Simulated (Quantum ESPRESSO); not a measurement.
**Band-structure run, with input and output: Ge (part 1 of 2)**

The run: band-structure run of Ge (P6₃/mmc, 4 atoms in the cell). Method and program: Kohn-Sham DFT of a periodic cell, PBEsol, GBRV 1.5 PBEsol, no spin polarisation (Quantum ESPRESSO 7.5).

The structure derives from a Materials Project entry.

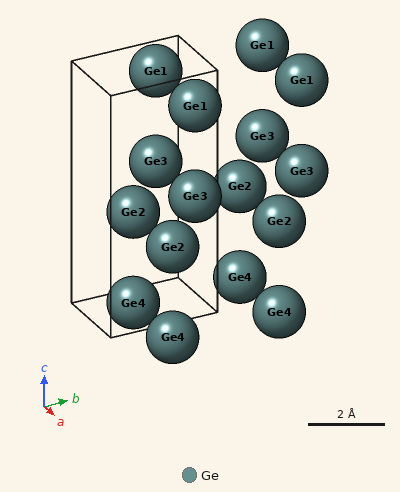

The structure (spheres-only view of the cell of the calculation, repeated 2 × 2 × 1, seen slightly off an axis; atoms are numbered from 1 in the order of the input). An atom can appear more than once, as a periodic image.

The input:
```
&CONTROL
  calculation = 'scf'
  prefix = 'pwscf'
  outdir = './tmp'
  pseudo_dir = './pseudo'
  tprnfor = .true.
  tstress = .true.
  disk_io = 'low'
/
&SYSTEM
  ibrav = 0
  celldm(1) = 8
  nat = 4
  ntyp = 1
  ecutwfc = 45
  ecutrho = 360
  nbnd = 38
  occupations = 'smearing'
  smearing = 'fd'
  degauss = 0.00367493
/
&ELECTRONS
  conv_thr = 8d-10
  electron_maxstep = 120
  mixing_beta = 0.5
/
ATOMIC_SPECIES
Ge    72.6300 ge_pbesol_v1.4.uspp.F.UPF
CELL_PARAMETERS alat
  0.9442928003925   0.0000000000000   0.0000000000000
 -0.4721464002081   0.8177815537664   0.0000000000000
  0.0000000000000   0.0000000000000   1.5588771147993
ATOMIC_POSITIONS crystal
Ge     0.3333333333    0.6666666667    0.9370987500
Ge     0.6666666667    0.3333333333    0.4370987500
Ge     0.3333333333    0.6666666667    0.5629012500
Ge     0.6666666667    0.3333333333    0.0629012500
K_POINTS automatic
8 8 4 0 0 0
```

File bands.in:
```
&CONTROL
  calculation = 'bands'
  prefix = 'pwscf'
  outdir = './tmp'
  pseudo_dir = './pseudo'
  disk_io = 'low'
  verbosity = 'high'
/
&SYSTEM
  ibrav = 0
  celldm(1) = 8
  nat = 4
  ntyp = 1
  ecutwfc = 45
  ecutrho = 360
  nbnd = 38
  occupations = 'smearing'
  smearing = 'fd'
  degauss = 0.00367493
/
&ELECTRONS
  conv_thr = 1d-08
  electron_maxstep = 120
  mixing_beta = 0.5
  diago_full_acc = .true.
  startingwfc = 'random'
/
ATOMIC_SPECIES
Ge    72.6300 ge_pbesol_v1.4.uspp.F.UPF
CELL_PARAMETERS alat
  0.9442928003925   0.0000000000000   0.0000000000000
 -0.4721464002081   0.8177815537664   0.0000000000000
  0.0000000000000   0.0000000000000   1.5588771147993
ATOMIC_POSITIONS crystal
Ge     0.3333333333    0.6666666667    0.9370987500
Ge     0.6666666667    0.3333333333    0.4370987500
Ge     0.3333333333    0.6666666667    0.5629012500
Ge     0.6666666667    0.3333333333    0.0629012500
K_POINTS crystal
60
 0.0000000000  0.0000000000  0.0000000000 1
 0.0625000000  0.0000000000  0.0000000000 1
 0.1250000000  0.0000000000  0.0000000000 1
 0.1875000000  0.0000000000  0.0000000000 1
 0.2500000000  0.0000000000  0.0000000000 1
 0.3125000000  0.0000000000  0.0000000000 1
 0.3750000000  0.0000000000  0.0000000000 1
 0.4375000000  0.0000000000  0.0000000000 1
 0.5000000000  0.0000000000  0.0000000000 1
 0.4583333333  0.0833333333  0.0000000000 1
 0.4166666667  0.1666666667  0.0000000000 1
 0.3750000000  0.2500000000  0.0000000000 1
 0.3333333333  0.3333333333  0.0000000000 1
 0.2962962963  0.2962962963  0.0000000000 1
 0.2592592593  0.2592592593  0.0000000000 1
 0.2222222222  0.2222222222  0.0000000000 1
 0.1851851852  0.1851851852  0.0000000000 1
 0.1481481481  0.1481481481  0.0000000000 1
 0.1111111111  0.1111111111  0.0000000000 1
 0.0740740741  0.0740740741  0.0000000000 1
 0.0370370370  0.0370370370  0.0000000000 1
 0.0000000000  0.0000000000  0.0000000000 1
 0.0000000000  0.0000000000  0.1250000000 1
 0.0000000000  0.0000000000  0.2500000000 1
 0.0000000000  0.0000000000  0.3750000000 1
 0.0000000000  0.0000000000  0.5000000000 1
 0.0625000000  0.0000000000  0.5000000000 1
 0.1250000000  0.0000000000  0.5000000000 1
 0.1875000000  0.0000000000  0.5000000000 1
 0.2500000000  0.0000000000  0.5000000000 1
 0.3125000000  0.0000000000  0.5000000000 1
 0.3750000000  0.0000000000  0.5000000000 1
 0.4375000000  0.0000000000  0.5000000000 1
 0.5000000000  0.0000000000  0.5000000000 1
 0.4666666667  0.0666666667  0.5000000000 1
 0.4333333333  0.1333333333  0.5000000000 1
 0.4000000000  0.2000000000  0.5000000000 1
 0.3666666667  0.2666666667  0.5000000000 1
 0.3333333333  0.3333333333  0.5000000000 1
 0.3030303030  0.3030303030  0.5000000000 1
 0.2727272727  0.2727272727  0.5000000000 1
 0.2424242424  0.2424242424  0.5000000000 1
 0.2121212121  0.2121212121  0.5000000000 1
 0.1818181818  0.1818181818  0.5000000000 1
 0.1515151515  0.1515151515  0.5000000000 1
 0.1212121212  0.1212121212  0.5000000000 1
 0.0909090909  0.0909090909  0.5000000000 1
 0.0606060606  0.0606060606  0.5000000000 1
 0.0303030303  0.0303030303  0.5000000000 1
 0.0000000000  0.0000000000  0.5000000000 1
 0.5000000000  0.0000000000  0.5000000000 1
 0.5000000000  0.0000000000  0.3750000000 1
 0.5000000000  0.0000000000  0.2500000000 1
 0.5000000000  0.0000000000  0.1250000000 1
 0.5000000000  0.0000000000  0.0000000000 1
 0.3333333333  0.3333333333  0.0000000000 1
 0.3333333333  0.3333333333  0.1250000000 1
 0.3333333333  0.3333333333  0.2500000000 1
 0.3333333333  0.3333333333  0.3750000000 1
 0.3333333333  0.3333333333  0.5000000000 1
```

Run on 2 threads of Intel Xeon (Sapphire Rapids), 16 GiB of memory available, shared host.

Launch command:
```bash
OMP_NUM_THREADS=1 mpirun -n 2 pw.x -nk 2 -in pw.in > pw.out
OMP_NUM_THREADS=1 mpirun -n 2 pw.x -nk 2 -in bands.in > bands.out
```

The program's output:
```
This program is part of the open-source Quantum ESPRESSO suite
     for quantum simulation of materials; please cite
         "P. Giannozzi et al., J. Phys.:Condens. Matter 21 395502 (2009);
         "P. Giannozzi et al., J. Phys.:Condens. Matter 29 465901 (2017);
         "P. Giannozzi et al., J. Chem. Phys. 152 154105 (2020);
          URL
     in publications or presentations arising from this work. More details at

     Message from routine setup:
     using ibrav=0 with symmetry is DISCOURAGED, use correct ibrav instead

     K-points division:     npool     =       2
     Subspace diagonalization in iterative solution of the eigenvalue problem:
     a serial algorithm will be used

     G-vector sticks info
     --------------------
     sticks:   dense  smooth     PW     G-vecs:    dense   smooth      PW
     Sum        1417     703    211                71103    25115    4007

     Using Slab Decomposition

     bravais-lattice index     =            0
     lattice parameter (alat)  =       8.0000  a.u.
     unit-cell volume          =     616.3478 (a.u.)^3
     number of atoms/cell      =            4
     number of atomic types    =            1
     number of electrons       =        56.00
     number of Kohn-Sham states=           38
     kinetic-energy cutoff     =      45.0000  Ry
     charge density cutoff     =     360.0000  Ry
     scf convergence threshold =      8.0E-10
     mixing beta               =       0.5000
     number of iterations used =            8  plain     mixing
     Exchange-correlation= SLA  PW   PSX  PSC
                           (   1   4  10   8   0   0   0)

     celldm(1)=   8.000000  celldm(2)=   0.000000  celldm(3)=   0.000000
     celldm(4)=   0.000000  celldm(5)=   0.000000  celldm(6)=   0.000000

     crystal axes: (cart. coord. in units of alat)
               a(1) = (   0.944293   0.000000   0.000000 )
               a(2) = (  -0.472146   0.817782   0.000000 )
               a(3) = (   0.000000   0.000000   1.558877 )

     reciprocal axes: (cart. coord. in units 2 pi/alat)
               b(1) = (  1.058994  0.611410 -0.000000 )
               b(2) = (  0.000000  1.222820  0.000000 )
               b(3) = (  0.000000 -0.000000  0.641487 )

     PseudoPot. # 1 for Ge read from file:
     ge_pbesol_v1.4.uspp.F.UPF
     Pseudo is Ultrasoft + core correction, Zval = 14.0
     Generated by new atomic code, or converted to UPF format
     Using radial grid of  873 points,  6 beta functions with:
                l(1) =   0
                l(2) =   0
                l(3) =   1
                l(4) =   1
                l(5) =   2
                l(6) =   2
     Q(r) pseudized with  8 coefficients,  rinner =    1.400   1.400   1.400
                                                       1.400   1.400

     atomic species   valence    mass     pseudopotential
     Ge               14.00    72.63000     Ge( 1.00)

     24 Sym. Ops., with inversion, found (12 have fractional translation)

   Cartesian axes

     site n.     atom                  positions (alat units)
         1        Ge     tau(   1) = (  -0.0000000   0.5451877   1.4608218  )
         2        Ge     tau(   2) = (   0.4721464   0.2725939   0.6813832  )
         3        Ge     tau(   3) = (  -0.0000000   0.5451877   0.8774939  )
         4        Ge     tau(   4) = (   0.4721464   0.2725939   0.0980553  )

     number of k points=    30  Fermi-Dirac smearing, width (Ry)=  0.0037
                       cart. coord. in units 2pi/alat
        k(    1) = (   0.0000000   0.0000000   0.0000000), wk =   0.0078125
        k(    2) = (   0.0000000   0.0000000   0.1603718), wk =   0.0156250
        k(    3) = (   0.0000000   0.0000000  -0.3207437), wk =   0.0078125
        k(    4) = (   0.0000000   0.1528526   0.0000000), wk =   0.0468750
        k(    5) = (   0.0000000   0.1528526   0.1603718), wk =   0.0937500
        k(    6) = (   0.0000000   0.1528526  -0.3207437), wk =   0.0468750
        k(    7) = (   0.0000000   0.3057051   0.0000000), wk =   0.0468750
        k(    8) = (   0.0000000   0.3057051   0.1603718), wk =   0.0937500
        k(    9) = (   0.0000000   0.3057051  -0.3207437), wk =   0.0468750
        k(   10) = (   0.0000000   0.4585577   0.0000000), wk =   0.0468750
        k(   11) = (   0.0000000   0.4585577   0.1603718), wk =   0.0937500
        k(   12) = (   0.0000000   0.4585577  -0.3207437), wk =   0.0468750
        k(   13) = (   0.0000000  -0.6114102   0.0000000), wk =   0.0234375
        k(   14) = (   0.0000000  -0.6114102   0.1603718), wk =   0.0468750
        k(   15) = (   0.0000000  -0.6114102  -0.3207437), wk =   0.0234375
        k(   16) = (   0.1323742   0.2292788   0.0000000), wk =   0.0468750
        k(   17) = (   0.1323742   0.2292788   0.1603718), wk =   0.0937500
        k(   18) = (   0.1323742   0.2292788  -0.3207437), wk =   0.0468750
        k(   19) = (   0.1323742   0.3821314   0.0000000), wk =   0.0937500
        k(   20) = (   0.1323742   0.3821314   0.1603718), wk =   0.1875000
        k(   21) = (   0.1323742   0.3821314  -0.3207437), wk =   0.0937500
        k(   22) = (   0.1323742   0.5349839   0.0000000), wk =   0.0937500
        k(   23) = (   0.1323742   0.5349839   0.1603718), wk =   0.1875000
        k(   24) = (   0.1323742   0.5349839  -0.3207437), wk =   0.0937500
        k(   25) = (   0.2647484   0.4585577   0.0000000), wk =   0.0468750
        k(   26) = (   0.2647484   0.4585577   0.1603718), wk =   0.0937500
        k(   27) = (   0.2647484   0.4585577  -0.3207437), wk =   0.0468750
        k(   28) = (   0.2647484   0.6114102   0.0000000), wk =   0.0468750
        k(   29) = (   0.2647484   0.6114102   0.1603718), wk =   0.0937500
        k(   30) = (   0.2647484   0.6114102  -0.3207437), wk =   0.0468750

     Dense  grid:    71103 G-vectors     FFT dimensions: (  45,  45,  80)

     Smooth grid:    25115 G-vectors     FFT dimensions: (  36,  36,  54)

     Initial potential from superposition of free atoms

     starting charge      55.9968, renormalised to      56.0000
     Starting wfcs are   36 randomized atomic wfcs +    2 random wfcs

     Self-consistent Calculation

     iteration #  1     ecut=    45.00 Ry     beta= 0.50
     Davidson diagonalization with overlap
     ethr =  1.00E-02,  avg # of iterations =  5.1

     Threshold (ethr) on eigenvalues was too large:
     Diagonalizing with lowered threshold

     Davidson diagonalization with overlap
     ethr =  1.15E-04,  avg # of iterations =  3.6

     total energy              =    -852.75839146 Ry
     estimated scf accuracy    <       0.06572658 Ry

     iteration #  2     ecut=    45.00 Ry     beta= 0.50
     Davidson diagonalization with overlap
     ethr =  1.17E-04,  avg # of iterations =  1.0

     total energy              =    -852.75673759 Ry
     estimated scf accuracy    <       0.01176160 Ry

     iteration #  3     ecut=    45.00 Ry     beta= 0.50
     Davidson diagonalization with overlap
     ethr =  2.10E-05,  avg # of iterations =  3.0

     total energy              =    -852.75725514 Ry
     estimated scf accuracy    <       0.00011904 Ry

     iteration #  4     ecut=    45.00 Ry     beta= 0.50
     Davidson diagonalization with overlap
     ethr =  2.13E-07,  avg # of iterations =  3.6

     total energy              =    -852.75727448 Ry
     estimated scf accuracy    <       0.00000441 Ry

     iteration #  5     ecut=    45.00 Ry     beta= 0.50
     Davidson diagonalization with overlap
     ethr =  7.88E-09,  avg # of iterations =  2.1

     total energy              =    -852.75727565 Ry
     estimated scf accuracy    <       0.00000064 Ry

     iteration #  6     ecut=    45.00 Ry     beta= 0.50
     Davidson diagonalization with overlap
     ethr =  1.14E-09,  avg # of iterations =  2.0

     total energy              =    -852.75727570 Ry
     estimated scf accuracy    <       0.00000008 Ry

     iteration #  7     ecut=    45.00 Ry     beta= 0.50
     Davidson diagonalization with overlap
     ethr =  1.37E-10,  avg # of iterations =  2.0

     End of self-consistent calculation

          k = 0.0000 0.0000 0.0000 (  3099 PWs)   bands (ev):

   -16.6112 -16.6112 -16.5732 -16.5732 -16.5727 -16.5597 -16.5474 -16.5474
   -16.4955 -16.4955 -16.3713 -16.3713 -16.3578 -16.3421 -16.3383 -16.3383
   -16.3201 -16.3201 -16.2906 -16.2906  -4.5210  -2.4747   0.6394   6.7912
     6.7912   8.1136   8.1314   8.2231   8.3932   8.3932  10.5122  10.5122
    10.9997  12.8017  12.8017  14.2224  15.5673  15.5673

          k = 0.0000 0.0000 0.1604 (  3105 PWs)   bands (ev):

   -16.6071 -16.6071 -16.5818 -16.5818 -16.5701 -16.5609 -16.5378 -16.5378
   -16.5030 -16.5030 -16.3657 -16.3657 -16.3563 -16.3450 -16.3431 -16.3431
   -16.3148 -16.3148 -16.2944 -16.2944  -4.3335  -2.9973   1.5413   5.7553
     6.9558   6.9558   8.0331   8.0331   8.3329   9.5405  10.8783  10.8783
    11.4993  12.3972  12.3972  14.7211  16.1080  16.1371

          k = 0.0000 0.0000-0.3207 (  3110 PWs)   bands (ev):

   -16.5959 -16.5959 -16.5959 -16.5959 -16.5648 -16.5648 -16.5201 -16.5201
   -16.5201 -16.5201 -16.3538 -16.3538 -16.3538 -16.3538 -16.3512 -16.3512
   -16.3040 -16.3040 -16.3040 -16.3040  -3.7902  -3.7902   3.4475   3.4475
     7.4158   7.4158   7.4158   7.4158   8.9078   8.9078  11.6134  11.6134
    11.6134  11.6134  13.7958  13.7958  15.5749  15.5749

          k = 0.0000 0.1529 0.0000 (  3124 PWs)   bands (ev):

   -16.6200 -16.6143 -16.5816 -16.5784 -16.5730 -16.5493 -16.5395 -16.5309
   -16.4876 -16.4846 -16.3845 -16.3844 -16.3742 -16.3487 -16.3352 -16.3290
   -16.3283 -16.3155 -16.2855 -16.2799  -4.3518  -2.2992   0.6597   5.3339
     6.2787   6.4432   7.7936   8.0573   9.2374   9.6015  10.6868  10.9950
    11.4657  12.9325  13.4668  14.3519  15.1628  15.3162

          k = 0.0000 0.1529 0.1604 (  3122 PWs)   bands (ev):
```

The PBEsol band structure behind this (4 atoms in its input) took 57 s of wall time on 2 MPI ranks of Intel Xeon Platinum 8488C (Sapphire Rapids). The machine was shared with other jobs, which can slow a run.
